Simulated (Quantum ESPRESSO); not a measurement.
# EuSe: fixed-moment calculation

EuSe in the cubic space group Fm3̄m, with a = 6.191 Å. The total spin moment was held at a series of values (the cell holds 2 atoms), calculated in Quantum ESPRESSO with the PBE functional (a plane-wave cutoff of 612 eV and 6 × 6 × 6 k-points). The second plot shows the slope dE/dM, which is the magnetic field needed to hold each moment. Energies count from the state without a moment.

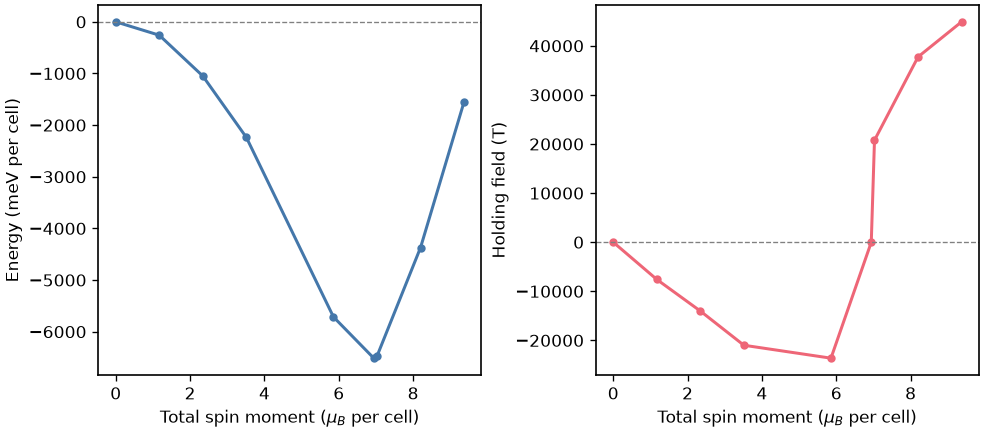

The energy falls as soon as a moment forms, so the state without spin is unstable. A run with a free moment settles at 6.94 μB per cell, where the slope vanishes. The lowest point of the curve is 6510 meV below the state without spin. Holding 9.37 μB would take about 45000 T, far more than any laboratory magnet gives. Antiferromagnetic orders need runs of their own, so this doesn't tell whether one of them lies lower.

Wall times in the study that this comes from, which may hold more runs than are used here (Quantum ESPRESSO's pw.x, PBE, spin-polarised, EuSe, 2 atoms, k-mesh 6×6×6, cutoff 612.3 eV), all on 2 MPI ranks of Arm Neoverse V2, shared host:

| run | runs | wall time |
| --- | --- | --- |
| SCF | 9 | 47 to 96 s each |
| SCF (not converged) | 1 | 9.2 min |

[This study's Quantum ESPRESSO runs used version 7.5.]
